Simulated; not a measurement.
# BN: field-gradient calculation

BN (P6₃/mmc, 4 atoms in the cell), computed with DFT, PBEsol, all-electron PAW with datasets made for the crystal, scalar-relativistic, no spin polarisation.

The structure derives from an entry of the Crystallography Open Database. It belongs to a series of runs on one base structure; here: equal xx and yy strain of +1 %, crystal datasets.

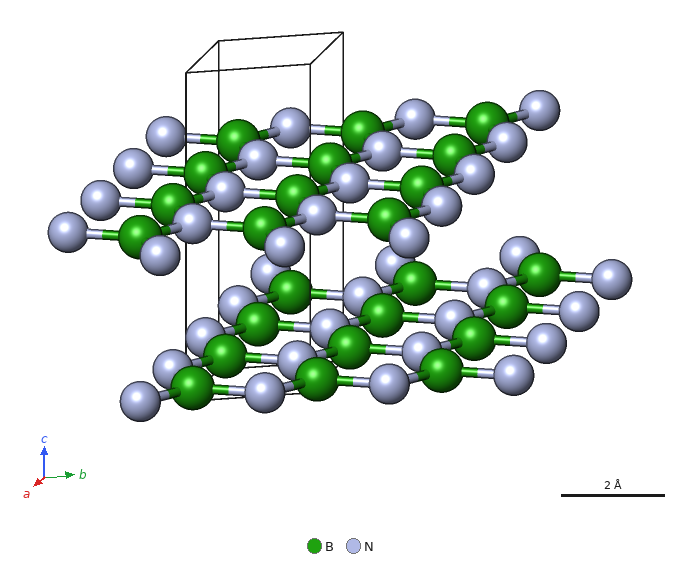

*The input geometry (ball-and-stick view of the cell of the calculation, repeated 4 × 3 × 1, seen slightly off an axis; bonded neighbours outside the cell are drawn too).*

## Input
```yaml
crystal:
  lattice:
    - [2.5290316213, 0.0, 0.0]
    - [-1.2645158107, 2.1902056311, 0.0]
    - [0.0, 0.0, 6.6612]
  atoms:
    - { symbol: B, position: [0.3333333333, 0.6666666667, 0.25] }
    - { symbol: B, position: [0.6666666667, 0.3333333333, 0.75] }
    - { symbol: "N", position: [0.3333333333, 0.6666666667, 0.75] }
    - { symbol: "N", position: [0.6666666667, 0.3333333333, 0.25] }
kpoints:
  mp_grid: { grid: [11, 11, 4] }
scf:
  occupations: { method: fermi_dirac, width: 0.02 }
hamiltonian:
  xc: pbesol
  pseudopotentials: { kind: all_electron, datasets: crystal }
output:
  forces: true
  stress: true
  eigenvalues: true
  efg: { contact_densities: true }
```

Run on 1 thread of Intel Xeon (Sapphire Rapids), 64 GiB of memory available, shared host.

Run as:
```bash
dft run input.yaml --threads 1 --pin off --max-ram 6144MiB --backend cpu --events-out ev --progress --plain --runs-dir out
```

## Output
```
hamiltonian.pseudopotentials.datasets: crystal makes datasets for this crystal and solves the spheres of its atoms anew in each pass: cutoff 560.0 eV, the density's 2240.0 eV; recipe 38ee3fa3e345.33, for an error of 0.50 meV an atom under PBE, 2.0 meV for the cell; an energy difference from a run of another recipe may be off by several times the error for the cell, under r2SCAN by more, where some 0.1 meV an atom stays at smaller errors; B in spheres of 0.661 Å, 3 of its electrons in bands, 2 on its site; N in spheres of 0.794 Å, 5 of its electrons in bands; only band paths and densities of states list, in semicore columns, the levels of the semicore shells that are solved separately: 1s of B
Engine: dft, x86_64-unknown-linux-gnu
Pseudopotentials: kind: all_electron
Pseudopotential: B, paw, valence charge 5, recommended cutoff 560 eV (normal), crystal/all_electron/pbesol/scalar/gaussian/B, Koelling and Harmon's equation, gaussian nucleus
Pseudopotential: N, paw, valence charge 5, recommended cutoff 560 eV (normal), crystal/all_electron/pbesol/scalar/gaussian/N, Koelling and Harmon's equation, gaussian nucleus
Functional definition: PBEsol
  exchange = pbesol_x
  correlation = pbesol_c
Crystal: 4 atoms, lattice volume = 36.897 Å³
Basis set: ecut = 560 eV, 1117 PW (Γ), exchange–correlation on 40×40×108 points (8 copies of the dense FFT grid, shifted against one another)
Bands: 12, of which v1, the nominal top of the filled ones, is band 8 counted from 1 (7 counted from 0)
Symmetry: 24 space group operations
Space group: P63/mmc (ITA 194), of the structure as read, at distance tolerance 3.3e-5 Å
k-points: 48 of 484
Non-local potential: B, projectors of the file, l = 0: 1, l = 1: 1
Non-local potential: N, projectors of the file, l = 0: 1, l = 1: 1
PAW form: soft (Blöchl's): semilocal exchange-correlation on the pseudo side does not see the compensation charge
PAW one-centre angular grid: B, 110 points (default); XC on its mesh's 1839 points in the sphere
PAW one-centre angular grid: N, 110 points (default); XC on its mesh's 1879 points in the sphere
Initial density: superposition of atomic densities (neutral atoms: chi_scale 0, normalization atom)
Initial wavefunctions: pseudopotential atomic-orbital guess
Functional: x = pbesol(κ = 0.804, μ = 0.12345679012345678), c = pbesol(β = 0.046)
iter 1 solved again at ethr=5.88e-2 eV; its pass at ethr=1.00e-1 eV (dr2=9.41e0 eV) is discarded
SCF iter   1: F=—  HF=-4323.182638 eV  |F-HF|=—  |Δ(HF+E_count)|=         —  Δρ=1.64e-1  dr2=9.47e0  ethr=5.88e-2  ⟨swp⟩=2.0  Hψ=3531  notcnv=0
preconditioner: auto → none  [insulator: Δε(μ)=6.016 eV  Ē_g=16.815 eV  σ=0.020 eV  W_gap=1.00  n_scr=4 (ndim 8)  ℏωp=24.5 eV  f_vac=0.000  D(μ)=0.00/eV (n_scr^D=0)  ε∞_Penn≈3.1]
SCF iter   2: F=—  HF=-4320.639891 eV  |F-HF|=—  |Δ(HF+E_count)|=    2.54e0  Δρ=7.27e-2  dr2=1.09e0  ethr=5.88e-2  ⟨swp⟩=3.2  Hψ=1603  notcnv=0  defer=4
SCF iter   3: F=—  HF=-4320.378992 eV  |F-HF|=—  |Δ(HF+E_count)|=   2.61e-1  Δρ=2.20e-2  dr2=1.24e-1  ethr=6.82e-3  ⟨swp⟩=3.2  Hψ=1501  notcnv=1  defer=6
SCF iter   4: F=—  HF=-4320.376995 eV  |F-HF|=—  |Δ(HF+E_count)|=   2.00e-3  Δρ=7.64e-3  dr2=1.57e-2  ethr=7.72e-4  ⟨swp⟩=3.1  Hψ=1245  notcnv=0  defer=22
iter 5 solved again at ethr=1.91e-6 eV; its pass at ethr=9.84e-5 eV (dr2=3.06e-4 eV) is discarded
SCF iter   5: F=—  HF=-4320.378797 eV  |F-HF|=—  |Δ(HF+E_count)|=   1.80e-3  Δρ=1.17e-3  dr2=3.18e-4  ethr=1.91e-6  ⟨swp⟩=3.2  Hψ=3462  notcnv=0  defer=4
SCF iter   6: F=—  HF=-4320.378920 eV  |F-HF|=—  |Δ(HF+E_count)|=   1.23e-4  Δρ=2.31e-4  dr2=1.21e-5  ethr=1.91e-6  ⟨swp⟩=2.3  Hψ=998  notcnv=0  defer=3
SCF iter   7: F=—  HF=-4320.378940 eV  |F-HF|=—  |Δ(HF+E_count)|=   1.91e-5  Δρ=2.26e-5  dr2=1.08e-7  ethr=7.58e-8  ⟨swp⟩=3.0  Hψ=1277  notcnv=0  defer=2
SCF iter   8: F=-4320.378940 eV  HF=-4320.378940 eV  |F-HF|=8.19e-10  |Δ(HF+E_count)|=   8.47e-8  Δρ=4.38e-6  dr2=4.51e-9  ethr=6.75e-10  ⟨swp⟩=3.2  Hψ=1202  notcnv=0  defer=2
SCF 1 converged in 8 iterations: F = -4320.378935 eV  dr2 = 4.51e-9
  Residual-converged pass: ⟨swp⟩=3.8  Hψ=1387  notcnv=0  max |occ|·‖R‖ = 6.6e-6 eV (tolerance 6.7e-6 eV)  dr2=4.38e-9  dr2_onsite=2.29e-9  max |Δocc| = 0.0e0
  greatest PAW one-centre occupation: 0.554 electrons in one spin orbital (limit 2), on the N atom at site 3 (counted from 0), in its partial waves of l = 0
SCF converged after 8 iterations
Free energy (F): -4320.378935 eV
Harris-Foulkes:  -4320.378935 eV  (|F-HF|=8.19e-10)
Internal energy: -4320.378935 eV  (E = F + TS)
E sigma→0 (E₀):  -4320.378935 eV
Past the cutoff: the bands carry plane waves up to 1.75 times it, of which those up to 1.5 times it add -0.000136 eV an atom, each by itself; the spheres take 0.000157 eV an atom off the energy for waves past 1.75 times it
By the cutoff:   a pressure is off by up to 0.008 GPa (1.2 times the spheres' own share and the shells' term, over an atom's volume, and 0.004 GPa: a bound that held against runs at twice the plane waves)
Past the cutoffs: a stress includes 0.0051 GPa for waves and charges beyond them, in addition to the slope of what the spheres take
In the spheres:  the bands' charges fall short by 7.7e-8 e at most (sound up to 1e-3), those of shells solved beside the bands by 5.0e-9 e (sound up to 5e-4)
Fermi energy:    6.761119 eV
--- Per-component energies (eV) ---
  E_band       = -38.427132
  E_kinetic    = 373.479000
  E_local      = -1176.774144  (includes V_loc(G=0)·N_el)
  E_nonlocal   = -5.678183
  E_hartree    = 444.841560
  E_xc         = -181.793377
  E_vxc        = -238.270707  (∫ρ·V_xc dr)
  E_paw        = -5250.184877  (= ΣΔE_a)
  E_vpaw       = -2088.332699  (= ΣTr[D̂ρ^β])
  E_ewald      = -731.734624
  E_smearing   = -0.000000  (= −TS)
  E_closure    = 2207.465710  (closes the sum)
  Σ components = -4320.378935   (vs F -4320.378935, Δ=0.00e0)
  The terms above E_closure are by the made datasets' own strengths, without shells solved beside the bands.
--- Forces (eV/Å), atoms counted from 1 ---
  atom   1  B      0.00000000    -0.00000000     0.00000000
  atom   2  B     -0.00000000     0.00000000     0.00000000
  atom   3  N      0.00000000    -0.00000000     0.00000000
  atom   4  N     -0.00000000     0.00000000     0.00000000
  max |Σ_I F_I| component: 1.85e-16 eV/Å
--- Stress (GPa, compression-positive) ---
      -10.088225      -0.000000       0.000000
       -0.000000     -10.088225       0.000000
        0.000000       0.000000       0.798439
  P = ⅓ Tr σ = -6.4593 GPa (-64.593 kbar)
  It holds what live shells' own plane waves past their cutoff add
--- PAW observables at the nuclei: V_zz in 10²¹ V/m², potentials from the cell's mean, atoms counted from 1 ---
  atom   1  B  V_zz =    +2.809279   η = 0.0000   by run symmetry: allowed
            electrostatic potential = -320.929925 V   contact ρ = 482.034572 e/Å³
  atom   2  B  V_zz =    +2.809279   η = 0.0000   by run symmetry: allowed
            electrostatic potential = -320.929925 V   contact ρ = 482.034572 e/Å³
  atom   3  N  V_zz =    -0.242205   η = 0.0000   by run symmetry: allowed
            electrostatic potential = -510.630841 V   contact ρ = 1401.413072 e/Å³
  atom   4  N  V_zz =    -0.242205   η = 0.0000   by run symmetry: allowed
            electrostatic potential = -510.630841 V   contact ρ = 1401.413072 e/Å³
--- Band table (eV; the first three rows and the last of 48) ---
  k-point 0: bands = ["-12.9459", "-12.6467", "-1.4960", "0.6711", "3.2891", "3.2891", "3.3276", "3.3276", "9.6742", "14.6745"]
  k-point 1: bands = ["-12.9044", "-12.6930", "-1.2336", "0.2756", "3.2947", "3.2947", "3.3219", "3.3219", "10.3741", "13.7867"]
  k-point 2: bands = ["-12.8012", "-12.8012", "-0.5409", "-0.5409", "3.3083", "3.3083", "3.3083", "3.3083", "12.0243", "12.0243"]
  k-point 47: bands = ["-9.2695", "-9.2695", "-3.3299", "-3.3299", "-2.0942", "-2.0942", "4.5218", "4.5218", "9.2033", "9.2033"]
```

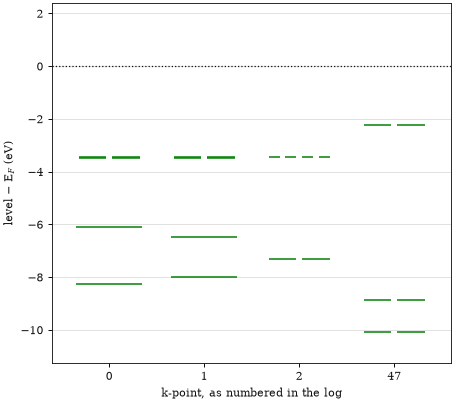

*Kohn–Sham levels near the Fermi level (dotted) at the few k-points that the log prints; levels within 0.02 eV of each other stand side by side.*

Among these points the highest filled and lowest empty levels are 4.68 eV apart; the gap on the full mesh, 4.18 eV, has an edge at a point that isn't printed.

## Summary

```json
{"quantity": "outcome", "value": "converged"}
{"quantity": "space group (tolerance 0.01 Å)", "value": "P6₃/mmc (194)"}
{"quantity": "electrons in bands (core shells apart)", "value": "16"}
{"quantity": "free energy", "value": "−4320.3789 eV"}
{"quantity": "Fermi energy", "value": "6.761 eV"}
{"quantity": "gap on the k-point mesh", "value": "4.18 eV"}
{"quantity": "pressure", "value": "−6.46 GPa"}
{"quantity": "field gradient V_zz (10²¹ V/m²)", "value": "B 2.81, B 2.81, N −0.24, N −0.24"}
{"quantity": "largest force (length of the vector)", "value": "under 0.001 eV/Å"}
{"quantity": "wall time", "value": "8.2 s"}
{"quantity": "peak memory", "value": "0.52 GiB"}
```
